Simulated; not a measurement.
## Geometry relaxation, with input and output: C2H8Si

The run: geometry relaxation of C2H8Si. Method and program: RKS PBE0-D4/def2-TZVP.

Figures and captions count atoms from 1; the log counts them from 0 in places.

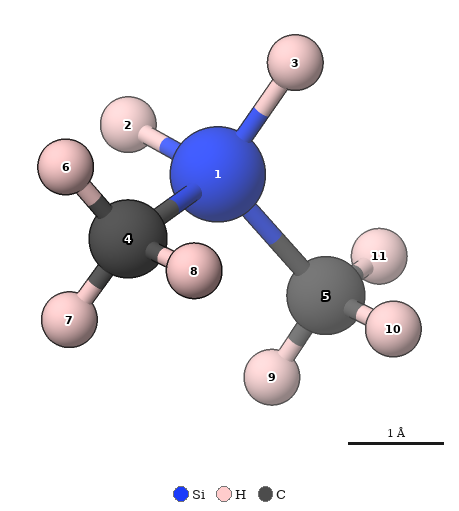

*The structure as given in the input (ball-and-stick view, seen at a tilt; atoms are numbered from 1 in the order of the input).*

Bond lengths as drawn: C–H 1.09 Å, C–Si 1.87 Å and H–Si 1.49 to 1.50 Å.

Input:
```yaml
crystal:
  periodic: [false, false, false]
  atoms:
    - {symbol: Si, position_ang: [-0.627327, -0.269303, -0.796721]}
    - {symbol: H, position_ang: [-1.378472, -0.808419, -1.966829]}
    - {symbol: H, position_ang: [-1.338344, 0.989166, -0.396539]}
    - {symbol: C, position_ang: [-0.679798, -1.479124, 0.624595]}
    - {symbol: C, position_ang: [1.123602, 0.153978, -1.293169]}
    - {symbol: H, position_ang: [-1.708479, -1.713748, 0.907257]}
    - {symbol: H, position_ang: [-0.182432, -2.414258, 0.354828]}
    - {symbol: H, position_ang: [-0.171099, -1.056865, 1.494552]}
    - {symbol: H, position_ang: [1.660964, -0.739962, -1.619657]}
    - {symbol: H, position_ang: [1.656102, 0.581603, -0.440310]}
    - {symbol: H, position_ang: [1.142175, 0.876515, -2.112181]}
basis:
  gaussian: {orbitals: def2-TZVP}
hamiltonian: {xc: pbe0, dispersion: d4}
relax: {f_tol: 0.005, max_steps: 200}
```

Command:
```bash
dft run in.yaml --threads 8 --pin off --events-out ev --progress --plain --max-ram 19148MiB
```

The program's output:
```
Functional definition: PBE0
  name "PBE0"
  cite "Adamo & Barone, J. Chem. Phys. 110, 6158 (1999) doi:10.1063/1.478522"
  cite "Perdew, Burke & Ernzerhof, Phys. Rev. Lett. 77, 3865 (1996) doi:10.1103/PhysRevLett.77.3865"
  parent pbe
  parameter a = 0.25
  parameter kappa = 0.804
  parameter beta = 0.06672455060314922
  exchange = (1 - a)*pbe_x(kappa = kappa, mu = beta*pi^2/3) + a*exact_x
  correlation = pbe_c(beta = beta)
980 factors; their error is unknown
mean field evaluation 1: about -10068.4844 eV, gradient 6.4e1 eV
mean field evaluation 2: about -10065.6518 eV, gradient 6.7e1 eV
mean field evaluation 4: about -10077.5483 eV, gradient 1.3e0 eV
mean field evaluation 8: about -10077.5761 eV, gradient 2.9e-1 eV
mean field evaluation 16: about -10077.5762 eV, gradient 4.9e-6 eV
mean field -10077.57621280 eV, -370.3440949938 hartree, gradient 4.9e-6 eV, S^2 0.000000; 0 other end points of the search recorded, 0 dependent functions left out
the calculation of the forces begins
reference -10077.57624420 eV, -370.3440961478 hartree; 17, 17 occupied and 130, 130 virtual orbitals, 980 factors
relax step   1: F+E_penalty+E_count = -10077.72165793 eV  Δ(F+E_penalty+E_count) = +0.000e0 eV  max|allowed force component| = 2.870e-1 eV/Å  Δτ_max = 0.0000 Å  (25 SCF iters, accepted)
these checks for a lower state are left out or cut short: starts, cluster_reference, orbital_swaps, neighbouring_geometries, increment
980 factors; their error is unknown
mean field -10077.57980279 eV, -370.3442269237 hartree, gradient 5.1e-6 eV, S^2 0.000000; 0 other end points of the search recorded, 0 dependent functions left out
the calculation of the forces begins
reference -10077.57983422 eV, -370.3442280788 hartree; 17, 17 occupied and 130, 130 virtual orbitals, 980 factors
relax step   2: F+E_penalty+E_count = -10077.72537034 eV  Δ(F+E_penalty+E_count) = -3.712e-3 eV  max|allowed force component| = 4.670e-2 eV/Å  Δτ_max = 0.0187 Å  (29 SCF iters, accepted)
these checks for a lower state are left out or cut short: starts, cluster_reference, orbital_swaps, neighbouring_geometries, increment
980 factors; their error is unknown
mean field -10077.58037317 eV, -370.3442478849 hartree, gradient 5.1e-6 eV, S^2 0.000000; 0 other end points of the search recorded, 0 dependent functions left out
the calculation of the forces begins
reference -10077.58040460 eV, -370.3442490398 hartree; 17, 17 occupied and 130, 130 virtual orbitals, 980 factors
relax step   3: F+E_penalty+E_count = -10077.72580970 eV  Δ(F+E_penalty+E_count) = -4.394e-4 eV  max|allowed force component| = 7.530e-3 eV/Å  Δτ_max = 0.0088 Å  (30 SCF iters, accepted)
these checks for a lower state are left out or cut short: starts, cluster_reference, orbital_swaps, neighbouring_geometries, increment
980 factors; their error is unknown
mean field evaluation 32: about -10077.5574 eV, gradient 2.3e-4 eV
mean field -10077.58045825 eV, -370.3442510112 hartree, gradient 5.1e-6 eV, S^2 0.000000; 0 other end points of the search recorded, 0 dependent functions left out
the calculation of the forces begins
reference -10077.58048968 eV, -370.3442521662 hartree; 17, 17 occupied and 130, 130 virtual orbitals, 980 factors
relax step   4: F+E_penalty+E_count = -10077.72585930 eV  Δ(F+E_penalty+E_count) = -4.960e-5 eV  max|allowed force component| = 1.477e-3 eV/Å  Δτ_max = 0.0049 Å  (30 SCF iters, accepted)
```

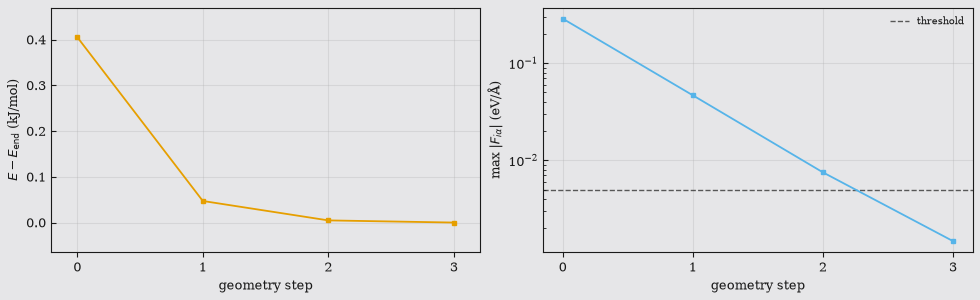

*Progress of the relaxation, step by step (the first geometry is step 0 here and step 1 in the log).*

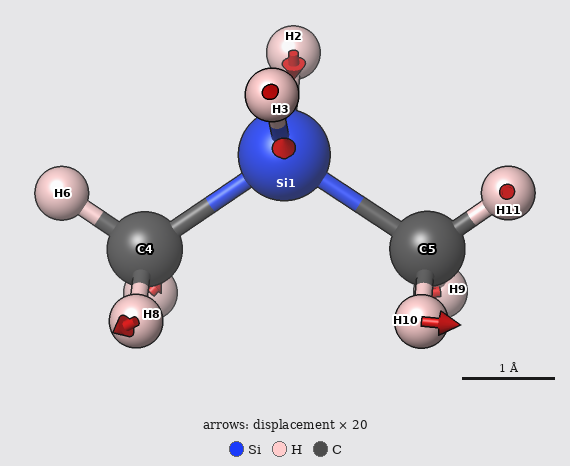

*The starting structure with the displacements as red arrows, magnified 20 times (ball-and-stick view, seen at a tilt). The two geometries are laid on each other by the best rigid fit.*

After 3 geometry steps the energy has fallen by 0.41 kJ/mol. The largest force component goes from 0.29 to 0.0015 eV/Å. H10 moves most after the best rigid fit: 0.022 Å. Largest moves by element: H 0.022 Å, Si 0.018 Å, C 0.004 Å. Distances before and after: Si1–H3 1.500 → 1.491 Å, Si1–C4 1.867 → 1.872 Å. (Atoms are counted from 1 in the order of the input.)

```
980 factors; their error is unknown
mean field -10077.58045825 eV, -370.3442510112 hartree, gradient 1.7e-5 eV, S^2 0.000000; 1 other end points of the search recorded, 0 dependent functions left out
the calculation of the forces begins
reference -10077.58048968 eV, -370.3442521662 hartree; 17, 17 occupied and 130, 130 virtual orbitals, 980 factors
Total energy: -10077.72589073 eV, -370.3495955563 hartree
Atom 0 at    -0.636370    -0.253811    -0.793617 Å, force     0.000532    -0.000460     0.000308 eV/Å
Atom 1 at    -1.365467    -0.820907    -1.964536 Å, force     0.001102     0.000160     0.001157 eV/Å
Atom 2 at    -1.343767     0.996506    -0.392996 Å, force     0.000525    -0.001089    -0.000309 eV/Å
Atom 3 at    -0.680155    -1.477379     0.622374 Å, force    -0.001477    -0.000066    -0.000808 eV/Å
Atom 4 at     1.121641     0.154741    -1.290069 Å, force    -0.000420     0.000850    -0.001335 eV/Å
Atom 5 at    -1.708413    -1.713586     0.905541 Å, force     0.000374     0.000369    -0.000033 eV/Å
Atom 6 at    -0.183894    -2.411093     0.345891 Å, force    -0.000346     0.000709    -0.000119 eV/Å
Atom 7 at    -0.172869    -1.073175     1.502017 Å, force     0.000406    -0.000192    -0.000070 eV/Å
Atom 8 at     1.654987    -0.744035    -1.609885 Å, force    -0.000626     0.000340     0.000431 eV/Å
Atom 9 at     1.670668     0.592979    -0.452796 Å, force     0.000251     0.000063    -0.000288 eV/Å
Atom 10 at     1.140532     0.869344    -2.116098 Å, force    -0.000322    -0.000685     0.001067 eV/Å
Dipole moment:     0.137376    -0.065338     0.073675 e Å
```

Trajectory as extended XYZ (Å, eV, eV/Å), 4 frames, from step=1 to step=4:
```
11
Properties=species:S:1:pos:R:3:forces:R:3 step=1 energy=-10077.72166
Si   -0.6273   -0.2693   -0.7967   -0.2538   0.2870  -0.0526
H    -1.3785   -0.8084   -1.9668    0.0420  -0.0656  -0.0023
H    -1.3383    0.9892   -0.3965    0.0775  -0.1021  -0.0064
C    -0.6798   -1.4791    0.6246    0.0359  -0.0522  -0.0322
C     1.1236    0.1540   -1.2932    0.0045  -0.0804   0.0057
H    -1.7085   -1.7137    0.9073    0.0109   0.0202   0.0075
H    -0.1824   -2.4143    0.3548    0.0099  -0.0053   0.0382
H    -0.1711   -1.0569    1.4946   -0.0064  -0.0418   0.0308
H     1.6610   -0.7400   -1.6197    0.0295   0.0110   0.0110
H     1.6561    0.5816   -0.4403    0.0564   0.0210  -0.0316
H     1.1422    0.8765   -2.1122   -0.0065   0.0081   0.0318
11
Properties=species:S:1:pos:R:3:forces:R:3 step=2 energy=-10077.72537
Si   -0.6386   -0.2544   -0.7961   -0.0193   0.0222  -0.0129
H    -1.3700   -0.8214   -1.9664   -0.0003   0.0146   0.0079
H    -1.3414    0.9998   -0.3886    0.0172  -0.0467  -0.0236
C    -0.6773   -1.4762    0.6188   -0.0116  -0.0093   0.0169
C     1.1197    0.1507   -1.2891    0.0028   0.0070  -0.0022
H    -1.7049   -1.7140    0.9020   -0.0059  -0.0059   0.0168
H    -0.1776   -2.4096    0.3476    0.0003   0.0088  -0.0056
H    -0.1712   -1.0632    1.4950   -0.0030  -0.0128   0.0145
H     1.6560   -0.7459   -1.6101   -0.0110  -0.0003   0.0042
H     1.6621    0.5852   -0.4456    0.0157   0.0087  -0.0115
H     1.1400    0.8685   -2.1117    0.0150   0.0136  -0.0046
11
Properties=species:S:1:pos:R:3:forces:R:3 step=3 energy=-10077.72581
Si   -0.6371   -0.2546   -0.7950    0.0022  -0.0024  -0.0039
H    -1.3685   -0.8201   -1.9653    0.0019   0.0018   0.0010
H    -1.3412    0.9964   -0.3914   -0.0045   0.0010  -0.0029
C    -0.6798   -1.4772    0.6213    0.0015   0.0005   0.0063
C     1.1211    0.1535   -1.2905    0.0010   0.0008   0.0075
H    -1.7075   -1.7149    0.9048   -0.0038  -0.0003   0.0013
H    -0.1811   -2.4105    0.3480    0.0004   0.0000  -0.0038
H    -0.1737   -1.0690    1.4998   -0.0001  -0.0038   0.0032
H     1.6560   -0.7441   -1.6107   -0.0027  -0.0024  -0.0006
H     1.6674    0.5901   -0.4506    0.0039   0.0012  -0.0041
H     1.1414    0.8700   -2.1145    0.0003   0.0036  -0.0041
11
Properties=species:S:1:pos:R:3:forces:R:3 step=4 energy=-10077.72586
Si   -0.6364   -0.2538   -0.7936    0.0005  -0.0005   0.0003
H    -1.3655   -0.8209   -1.9645    0.0011   0.0002   0.0012
H    -1.3438    0.9965   -0.3930    0.0005  -0.0011  -0.0003
C    -0.6802   -1.4774    0.6224   -0.0015  -0.0001  -0.0008
C     1.1216    0.1547   -1.2901   -0.0004   0.0008  -0.0013
H    -1.7084   -1.7136    0.9055    0.0004   0.0004   0.0000
H    -0.1839   -2.4111    0.3459   -0.0003   0.0007  -0.0001
H    -0.1729   -1.0732    1.5020    0.0004  -0.0002  -0.0001
H     1.6550   -0.7440   -1.6099   -0.0006   0.0003   0.0004
H     1.6707    0.5930   -0.4528    0.0003   0.0001  -0.0003
H     1.1405    0.8693   -2.1161   -0.0003  -0.0007   0.0011
```

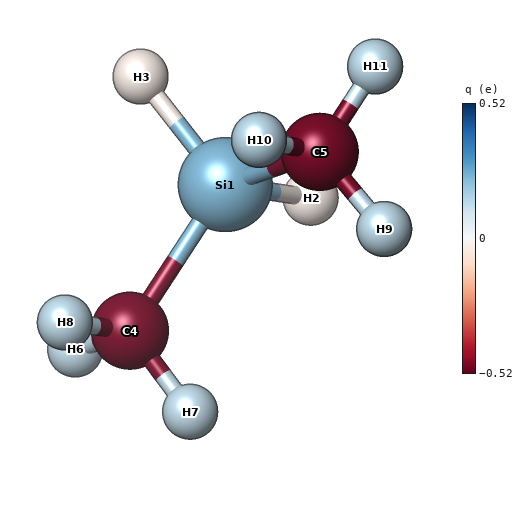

*Mulliken charges, as the colour of each atom (ball-and-stick view, seen at a tilt; atoms are numbered from 1 in the order of the input; Mulliken charges depend strongly on the basis).*

By element: Si +0.25, H −0.04 to +0.14 and C −0.50 e.

Results in brief:

- outcome: converged
- total energy: −10077.7259 eV
- mean-field energy: −10077.5805 eV
- dispersion energy: −0.1454 eV
- SCF solution under orbital rotations: stable
- largest force (length of the vector) at the end: 0.002 eV/Å
- dipole moment: 0.81 D
- hardware: 8 threads of Arm Neoverse V1, 23 GiB of memory available, shared host
- wall time: 4.2 s (CPU time 28 s)
- peak memory: 0.54 GiB
